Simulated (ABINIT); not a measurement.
**GaS (P6_3/mmc): G0W0 with and without spin-orbit coupling**

Aim: spinor G0W0 for GaS (P6_3/mmc) beside the scalar-relativistic result.

Main program and level: ABINIT 10.8.3; PBE and many-body steps on it, plane waves.

**Experimental background.**

- Gap 3.05 eV: direct gap; 77 K; bulk crystal (earlier work) (quoted in “Vapor-liquid-solid growth of highly-mismatched semiconductor nanowires with high-fidelity van der Waals layer stacking”, 2022, arxiv:2211.03366).

- Gap 2.52 eV: optical gap from photocurrent edge; photoconductivity spectroscopy; bulk crystal (thick flake, 300-350 nm, on Au electrodes) (“Growth and Liquid-Phase Exfoliation of GaSe1−xSx Crystals”, 2022, pmc:9605154).

- Gap 2.58 eV: indirect gap from Tauc plot; optical absorption, Tauc plot; 300 K; bulk crystal (layered crystal grown by chemical vapour transport with I2) (“Photoelectric Properties of GaS1−xSex (0 ≤ x ≤ 1) Layered Crystals”, 2024, pmc:11054839).

### Step 1. Starting point

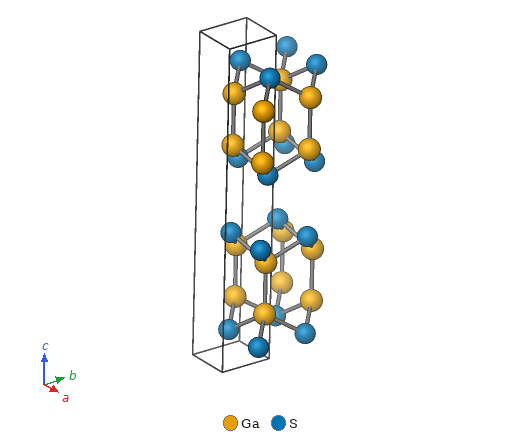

Start, viewed slightly off an axis; gallium orange, sulfur blue. 2×2×1 cells are drawn.

The cell and positions come from the Crystallography Open Database and are kept as given unless a step says otherwise.

### Step 2. Empty states on the mesh, 3×3×1 mesh, 146 bands

This step: ABINIT 10.8.3; DFT, PBE, plane waves, norm-conserving pseudopotentials.

The sums over transitions need many empty states on a uniform mesh; this step solves for them.

Contents of run.abi:

```
acell 3*1.0 Angstrom
rprim 
  3.585000000019 -0.000000000004 0.000000000000
  -1.792500000006 3.104701072586 0.000000000000
  0.000000000000 0.000000000000 15.500000000000
ntypat 2
znucl 31 16
natom 8
typat 1 1 1 1 2 2 2 2
xred 
  0.333333333333 0.666666666667 0.170000000000
  0.666666666667 0.333333333333 0.670000000000
  0.333333333333 0.666666666667 0.330000000000
  0.666666666667 0.333333333333 0.830000000000
  0.333333333333 0.666666666667 0.600000000000
  0.666666666667 0.333333333333 0.100000000000
  0.333333333333 0.666666666667 0.900000000000
  0.666666666667 0.333333333333 0.400000000000
pp_dirpath "pseudos"
pseudos "Ga.upf, S.upf"
ecut 45
ngkpt 3 3 1
nshiftk 1
shiftk 0 0 0
kptopt 1
chksymbreak 0
iscf -2
irdden 1
istwfk *1
nband 146
nbdbuf 12
tolwfr 1e-09
nstep 60
prtvol 0
indata_prefix "in"
outdata_prefix "out"
tmpdata_prefix "tmp"
```

On the command line:

```
> OMP_NUM_THREADS=2 mpirun -n 3 abinit run.abi > log
```

Numbers of over 12 decimals in the logs are rounded to 6 here.

What it wrote:

```text
.Version 10.8.3 of ABINIT. v10.8.2 released Aug 2026.

 Symmetries : space group P6_3/m m c (#194); Bravais hP (primitive hexag.)
[... echo of the input left out ...]
== DATASET  1 ==================================================================
-   mpi_nproc: 3, omp_nthreads: 2 (-1 if OMP is not activated)

--- !DatasetInfo
iteration_state: {dtset: 1, }
dimensions: {natom: 8, nkpt: 3, mband: 146, nsppol: 1, nspinor: 1, nspden: 1, mpw: 16842, }
cutoff_energies: {ecut:  45.0, pawecutdg:  -1.0, }
[...]
1.20024    1.25701    1.25701    1.27149    1.27149    1.27283    1.27283    1.28868
   1.28868    1.29203    1.30140    1.31993    1.34559    1.34561    1.35857    1.35863
   1.36813    1.36939
 prteigrs : prtvol=0 or 1, do not print more k-points.

== END DATASET(S) ==============================================================
================================================================================

 -outvars: echo values of variables after computation  --------
            nband         146
             nkpt           3
          spgroup         194
 [... the other variables as echoed above ...]

 Calculation completed.
```

Wall time 2.3 min (3 MPI ranks of Intel Xeon 6975P-C (Granite Rapids), shared host); peak memory 0.44 GiB.

This step gave:

```
gap                                                           : 1.643 eV
k of the valence top                                          : 0, 0, 0
k of the conduction bottom                                    : 0, 0, 0
least direct gap                                              : 1.643 eV
k points computed                                             : 3
lowest point of the top converged band, above the valence top : 28.63 eV
```

On this mesh the gap is 1.643 eV.

The density comes from a self-consistent run that is not shown.

### Step 3. Screening, 3×3×1 mesh, 134 bands, screening to 95.2 eV

The RPA dielectric matrix is built and inverted for each q.

This step: RPA screening on PBE, plane waves, norm-conserving pseudopotentials.

run.abi: that of step 2 with these lines changed.

```diff
@@ -26,10 +26,11 @@
 chksymbreak 0
-iscf -2
-irdden 1
 istwfk *1
-nband 146
-nbdbuf 12
-tolwfr 1e-09
-nstep 60
-prtvol 0
+occopt 1
+irdwfk 1
+optdriver 3
+nband 134
+ecuteps 3.5
+inclvkb 0
+awtr 1
+symchi 1
 indata_prefix "in"
```

On the command line:

```
> OMP_NUM_THREADS=1 mpirun -n 8 abinit run.abi > log
```

What it wrote:

```text
.Version 10.8.3 of ABINIT. v10.8.2 released Aug 2026.

 Symmetries : space group P6_3/m m c (#194); Bravais hP (primitive hexag.)
[... echo of the input left out ...]
== DATASET  1 ==================================================================
-   mpi_nproc: 8, omp_nthreads: 1 (-1 if OMP is not activated)

--- !DatasetInfo
iteration_state: {dtset: 1, }
dimensions: {natom: 8, nkpt: 3, mband: 134, nsppol: 1, nspinor: 1, nspden: 1, mpw: 16842, }
cutoff_energies: {ecut:  45.0, pawecutdg:  -1.0, }
electrons: {nelect:   1.08000000E+02, charge:   0.00000000E+00, occopt:   1.00000000E+00, tsmear:   1.00000000E-02, }

 SCREENING: Calculation of the susceptibility and dielectric matrices

 Based on a program developped by R.W. Godby, V. Olevano, G. Onida, and L. Reining.
 Incorporated in ABINIT by V. Olevano, G.-M. Rignanese, and M. Torrent.
.Using double precision arithmetic ; gwpc =  8

[... cell and pseudopotentials left out ...]
--------------------------------------------------------------------------------

 ==== K-mesh for the wavefunctions ====
 Number of points in the irreducible wedge :     3
[... list of points left out ...]
 Together with 24 symmetry operations and time-reversal symmetry
 yields     9 points in the full Brillouin Zone.

 ==== Q-mesh for the screening function ====
 Number of points in the irreducible wedge :     3
[... list of points left out ...]
 Together with 24 symmetry operations and time-reversal symmetry
 yields     9 points in the full Brillouin Zone.

 setmesh: FFT mesh size selected  =    24x   24x  120
          total number of points  =        69120

 vcoul_init : cutoff-mode = AUXILIARY_FUNCTION
 q-points for optical limit:   1
     1)      0.000010    0.000020    0.000030

- screening: taking advantage of time-reversal symmetry
- Maximum band index for partially occupied states nbvw = 54
- Remaining bands to be divided among processors   nbcw = 80
- Number of bands treated by each node ~10

 Number of electrons calculated from density =  108.0000; Expected =  108.0000
 average of density, n =  0.092766
 r_s =    1.3704
 omega_plasma =   29.3798 [eV]

 calculating chi0 at frequencies [eV] :
  1    0.000000E+00    0.000000E+00
  2    0.000000E+00    2.937980E+01

--------------------------------------------------------------------------------
  q-point number  1        q = ( 0.000000, 0.000000, 0.000000) [r.l.u.]
--------------------------------------------------------------------------------
[... chi0 elements left out ...]
 For q-point:  0.000010 0.000020 0.000030
  dielectric constant =  11.4129
  dielectric constant without local fields =  13.1948

  Average fulfillment of the sum rule on Im[epsilon] for q-point    1 :     30.29  [%]
[... wings left out ...]
  q-point number  2        q = ( 0.333333, 0.000000, 0.000000) [r.l.u.]
--------------------------------------------------------------------------------
[... chi0 elements left out ...]
  Average fulfillment of the sum rule on Im[epsilon] for q-point    2 :     27.84  [%]

 [... 1 further q-points ...]
```

Run time: 26 s. Hardware: 8 MPI ranks; peak memory 2.9 GiB; 3.5 min of CPU time.

Numbers from this step:

```
ε∞ with local fields, on this mesh, along the program's q direction : 11.41
the same without local fields                                       : 13.19
plasma frequency                                                    : 29.38 eV
plane waves in the screening matrix                                 : 355
```

Local fields lower ε∞ by 14 %. On a Γ-centred mesh this coarse the value itself is usually too large, while a short band sum pulls it down.

### Step 4. Scalar-relativistic

The self-energy is evaluated for the states that the input lists, and the levels follow from it, in one-shot runs by the linearised quasiparticle equation.

This step: G0W0 on PBE, plane waves, norm-conserving pseudopotentials.

run.abi: that of step 3 with these lines changed.

```diff
@@ -29,8 +29,15 @@
 irdwfk 1
-optdriver 3
+optdriver 4
 nband 134
+gwcalctyp 0
+ecutsigx 45
+symsigma 1
+nkptgw 1
+kptgw 
+  0.0000000000 0.0000000000 0.0000000000
+bdgw 
+  52 56
 ecuteps 3.5
-inclvkb 0
-awtr 1
-symchi 1
+irdscr 1
+ppmodel 1
 indata_prefix "in"
```

What it wrote:

```text
.Version 10.8.3 of ABINIT. v10.8.2 released Aug 2026.

 Symmetries : space group P6_3/m m c (#194); Bravais hP (primitive hexag.)
[... echo of the input left out ...]
== DATASET  1 ==================================================================
-   mpi_nproc: 8, omp_nthreads: 1 (-1 if OMP is not activated)

--- !DatasetInfo
iteration_state: {dtset: 1, }
dimensions: {natom: 8, nkpt: 3, mband: 134, nsppol: 1, nspinor: 1, nspden: 1, mpw: 16842, }
cutoff_energies: {ecut:  45.0, pawecutdg:  -1.0, }
electrons: {nelect:   1.08000000E+02, charge:   0.00000000E+00, occopt:   1.00000000E+00, tsmear:   1.00000000E-02, }

 SIGMA: Calculation of the GW corrections

 Based on a program developped by R.W. Godby, V. Olevano, G. Onida, and L. Reining.
 Incorporated in ABINIT by V. Olevano, G.-M. Rignanese, and M. Torrent.
.Using double precision arithmetic ; gwpc =  8

[... cell and pseudopotentials left out ...]
--------------------------------------------------------------------------------

 ==== K-mesh for the wavefunctions ====
 Number of points in the irreducible wedge :     3
[... list of points left out ...]
 Together with 24 symmetry operations and time-reversal symmetry
 yields     9 points in the full Brillouin Zone.

 ==== Q-mesh for screening function ====
 Number of points in the irreducible wedge :     3
[... list of points left out ...]
 Together with 24 symmetry operations and time-reversal symmetry
 yields     9 points in the full Brillouin Zone.

 vcoul_init : cutoff-mode = AUXILIARY_FUNCTION
 q-points for optical limit:   1
     1)      0.000010    0.000020    0.000030
 setmesh: FFT mesh size selected  =    36x   36x  180
          total number of points  =       233280

 Number of electrons calculated from density =  108.0000; Expected =  108.0000
 average of density, n =  0.092766
 r_s =    1.3704
 omega_plasma =   29.3798 [eV]

 === KS Band Gaps ===
  >>>> For spin  1
   Minimum direct gap =   1.6429 [eV], located at k-point      :   0.0000  0.0000  0.0000
   Fundamental gap    =   1.6429 [eV], Top of valence bands at :   0.0000  0.0000  0.0000
                                       Bottom of conduction at :   0.0000  0.0000  0.0000
 SIGMA fundamental parameters:
 PLASMON POLE MODEL  1
 number of plane-waves for SigmaX                16751
 number of plane-waves for SigmaC and W            355
 number of plane-waves for wavefunctions         16751
 number of bands                                   134
 number of independent spin polarizations            1
 number of spinorial components                      1
 number of k-points in IBZ                           3
 number of q-points in IBZ                           3
 number of symmetry operations                      24
 number of k-points in BZ                            9
 number of q-points in BZ                            9
 number of frequencies for dSigma/dE                 9
 frequency step for dSigma/dE [eV]                0.25
 number of omega for Sigma on real axis              0
 max omega for Sigma on real axis  [eV]           0.00
 zcut for avoiding poles [eV]                     0.10

 EPSILON^-1 parameters (SCR file):
 dimension of the eps^-1 matrix on file            355
 dimension of the eps^-1 matrix used               355
 number of plane-waves for wavefunctions         16751
 number of bands                                   134
 number of q-points in IBZ                           3
 number of frequencies                               2
 number of real frequencies                          1
 number of imag frequencies                          1

 matrix elements of self-energy operator (all in [eV])

 Perturbative Calculation

--- !SelfEnergy_ee
iteration_state: {dtset: 1, }
kpoint     : [   0.000,    0.000,    0.000, ]
spin       : 1
KS_gap     :    1.643
QP_gap     :    2.746
Delta_QP_KS:    1.104
data: !SigmaeeData |
     Band     E0 <VxcDFT>   SigX SigC(E0)      Z dSigC/dE  Sig(E)    E-E0       E
       52   3.104 -14.314 -17.624   2.965   0.782  -0.279 -14.584  -0.270   2.834
       53   3.104 -14.314 -17.624   2.965   0.782  -0.279 -14.584  -0.270   2.834
       54   4.529 -13.445 -15.735   2.067   0.790  -0.266 -13.621  -0.176   4.353
       55   6.172 -12.608  -8.033  -3.423   0.805  -0.242 -11.680   0.928   7.099
       56   6.873 -12.992  -8.246  -3.477   0.800  -0.250 -11.977   1.015   7.888

== END DATASET(S) ==============================================================
================================================================================

 -outvars: echo values of variables after computation  --------
           etotal      0.0000000000E+00
            nband         134
             nkpt           3
          spgroup         194
 [... the other variables as echoed above ...]

 Calculation completed.
```

Elapsed: 11 s, on 8 MPI ranks; peak memory 2.4 GiB.

This step gave:

| Quantity | Value |
| --- | --- |
| G0W0 gap on the points computed | 2.746 eV |
| starting gap on the mesh | 1.643 eV |
| k of the valence top | 0, 0, 0 |
| k of the conduction bottom | 0, 0, 0 |
| Z at the valence top | 0.79 |
| Z at the conduction bottom | 0.805 |
| least direct G0W0 gap on the computed points | 2.746 eV |

The gap on the mesh goes from 1.64 eV to 2.75 eV, a correction of +1.10 eV.

### Step 5. Empty states on the mesh, 3×3×1 mesh, 294 bands

This step: DFT, PBE with spin-orbit coupling, plane waves, norm-conserving pseudopotentials.

run.abi: that of step 4 with these lines changed.

```diff
@@ -21,2 +21,3 @@
 ecut 45
+nspinor 2
 ngkpt 3 3 1
@@ -26,18 +27,10 @@
 chksymbreak 0
+iscf -2
+irdden 1
 istwfk *1
-occopt 1
-irdwfk 1
-optdriver 4
-nband 134
-gwcalctyp 0
-ecutsigx 45
-symsigma 1
-nkptgw 1
-kptgw 
-  0.0000000000 0.0000000000 0.0000000000
-bdgw 
-  52 56
-ecuteps 3.5
-irdscr 1
-ppmodel 1
+nband 294
+nbdbuf 26
+tolwfr 1e-09
+nstep 60
+prtvol 0
 indata_prefix "in"
```

On the command line:

```
> OMP_NUM_THREADS=2 mpirun -n 3 abinit run.abi > log
```

What it wrote:

```text
.Version 10.8.3 of ABINIT. v10.8.2 released Aug 2026.

 Symmetries : space group P6_3/m m c (#194); Bravais hP (primitive hexag.)
[... echo of the input left out ...]
== DATASET  1 ==================================================================
-   mpi_nproc: 3, omp_nthreads: 2 (-1 if OMP is not activated)

--- !DatasetInfo
iteration_state: {dtset: 1, }
dimensions: {natom: 8, nkpt: 3, mband: 294, nsppol: 1, nspinor: 2, nspden: 1, mpw: 16842, }
cutoff_energies: {ecut:  45.0, pawecutdg:  -1.0, }
[...]
1.29025    1.29025    1.29223    1.29223    1.30150    1.30150    1.31996    1.31996
   1.34493    1.34495    1.34651    1.34653    1.35744    1.35768    1.35979    1.36021
   1.36709    1.36783    1.36863    1.37025    1.37895    1.37998
 prteigrs : prtvol=0 or 1, do not print more k-points.

== END DATASET(S) ==============================================================
================================================================================

 -outvars: echo values of variables after computation  --------
            nband         294
             nkpt           3
          spgroup         194
 [... the other variables as echoed above ...]

 Calculation completed.
```

It took 17 min on 3 MPI ranks; peak memory 0.95 GiB.

Numbers from this step:

```yaml
gap: 1.642 eV
k_of_the_valence_top: 0, 0, 0
k_of_the_conduction_bottom: 0, 0, 0
least_direct_gap: 1.642 eV
k_points_computed: 3
lowest_point_of_the_top_converged_band_above_the_valence_top: 28.62 eV
```

On this mesh the gap is 1.642 eV.

The density comes from a self-consistent run that is not shown, made with spin-orbit coupling and fully relativistic files.

### Step 6. Screening, 3×3×1 mesh, 268 bands, screening to 95.2 eV

This step: RPA screening on PBE with spin-orbit coupling, plane waves, norm-conserving pseudopotentials.

run.abi: that of step 5 with these lines changed.

```diff
@@ -27,10 +27,11 @@
 chksymbreak 0
-iscf -2
-irdden 1
 istwfk *1
-nband 294
-nbdbuf 26
-tolwfr 1e-09
-nstep 60
-prtvol 0
+occopt 1
+irdwfk 1
+optdriver 3
+nband 268
+ecuteps 3.5
+inclvkb 0
+awtr 1
+symchi 1
 indata_prefix "in"
@@ -38 +39,2 @@
 tmpdata_prefix "tmp"
+gwmem 10
```

On the command line:

```
> OMP_NUM_THREADS=1 mpirun -n 8 abinit run.abi > log
```

What it wrote:

```text
.Version 10.8.3 of ABINIT. v10.8.2 released Aug 2026.

 Symmetries : space group P6_3/m m c (#194); Bravais hP (primitive hexag.)
[... echo of the input left out ...]
== DATASET  1 ==================================================================
-   mpi_nproc: 8, omp_nthreads: 1 (-1 if OMP is not activated)

--- !DatasetInfo
iteration_state: {dtset: 1, }
dimensions: {natom: 8, nkpt: 3, mband: 268, nsppol: 1, nspinor: 2, nspden: 1, mpw: 16842, }
cutoff_energies: {ecut:  45.0, pawecutdg:  -1.0, }
electrons: {nelect:   1.08000000E+02, charge:   0.00000000E+00, occopt:   1.00000000E+00, tsmear:   1.00000000E-02, }

 SCREENING: Calculation of the susceptibility and dielectric matrices

 Based on a program developped by R.W. Godby, V. Olevano, G. Onida, and L. Reining.
 Incorporated in ABINIT by V. Olevano, G.-M. Rignanese, and M. Torrent.
.Using double precision arithmetic ; gwpc =  8

[... cell and pseudopotentials left out ...]
--------------------------------------------------------------------------------

 ==== K-mesh for the wavefunctions ====
 Number of points in the irreducible wedge :     3
[... list of points left out ...]
 Together with 24 symmetry operations and time-reversal symmetry
 yields     9 points in the full Brillouin Zone.

 ==== Q-mesh for the screening function ====
 Number of points in the irreducible wedge :     3
[... list of points left out ...]
 Together with 24 symmetry operations and time-reversal symmetry
 yields     9 points in the full Brillouin Zone.

 setmesh: FFT mesh size selected  =    24x   24x  120
          total number of points  =        69120

 vcoul_init : cutoff-mode = AUXILIARY_FUNCTION
 q-points for optical limit:   1
     1)      0.000010    0.000020    0.000030

- screening: taking advantage of time-reversal symmetry
- Maximum band index for partially occupied states nbvw = 108
- Remaining bands to be divided among processors   nbcw = 160
- Number of bands treated by each node ~20

 Number of electrons calculated from density =  108.0000; Expected =  108.0000
 average of density, n =  0.092766
 r_s =    1.3704
 omega_plasma =   29.3798 [eV]

 calculating chi0 at frequencies [eV] :
  1    0.000000E+00    0.000000E+00
  2    0.000000E+00    2.937980E+01

--------------------------------------------------------------------------------
  q-point number  1        q = ( 0.000000, 0.000000, 0.000000) [r.l.u.]
--------------------------------------------------------------------------------
[... chi0 elements left out ...]
 For q-point:  0.000010 0.000020 0.000030
  dielectric constant =  11.4233
  dielectric constant without local fields =  13.2069

  Average fulfillment of the sum rule on Im[epsilon] for q-point    1 :     30.30  [%]
[... wings left out ...]
  q-point number  2        q = ( 0.333333, 0.000000, 0.000000) [r.l.u.]
--------------------------------------------------------------------------------
[... chi0 elements left out ...]
  Average fulfillment of the sum rule on Im[epsilon] for q-point    2 :     27.85  [%]

 [... 1 further q-points ...]
```

It took 4.1 min on 8 MPI ranks; peak memory 2.6 GiB.

Numbers from this step:

```
ε∞ with local fields, on this mesh, along the program's q direction : 11.42
the same without local fields                                       : 13.21
plasma frequency                                                    : 29.38 eV
plane waves in the screening matrix                                 : 355
```

[end of part 1 of 2]

[Paths, hosts, dates, memory and timing lines, banners, echoed tables and standing remarks are left out of the program output.]

[Logs are printed without paths, hosts, clocks, repeated set-up lines and the standing remarks that a program may print on its own settings, such as how far it seeks lower states.]

[Runs of the session that timed out or met a known fault of the program may be left out.]

[Hosts, paths, dates, database ids (printed as entryN), source tags and the programs' standing remarks are cut or masked in the printed files.]

[G0W0 gaps are taken among the corrected bands and points alone; a level outside them can change the order at an edge.]

[Where the unnamed code stands beside ABINIT at settings called matched, ABINIT's density can come from a denser mesh and the files from another edition; pairs whose starting gaps differed by over 0.03 eV were left out, so agreement reads better than it is.]
